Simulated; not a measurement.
# Structure of Y₂Ti₂O₇

Y₂Ti₂O₇, cubic, space group Fd3̄m (No. 227), with a = 10.095 Å. This is the relaxed structure, by r²SCAN.

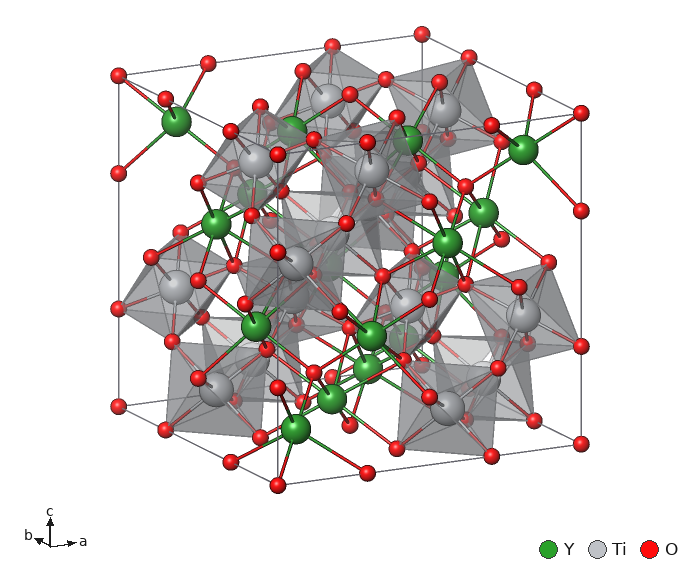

The Ti atoms sit inside the shaded polyhedra. The frame is the conventional cell.

Each Y has eight O neighbours, two at 2.19 Å and six at 2.48 Å. Around each Ti lie six O, at the corners of a distorted octahedron, 1.96 Å away. The TiO₆ octahedra share corners with one another. The bonds link all atoms into one three-dimensional net.

The conventional cell holds 8 formula units in 1028.6 Å³, which makes a density of 4.98 g/cm³.

The run (cell relaxation, r2SCAN, Y2Ti2O7, 22 atoms, k-mesh 3×3×3, cutoff 500 eV) took 27 s on 4 threads of Arm Neoverse V1, shared host.
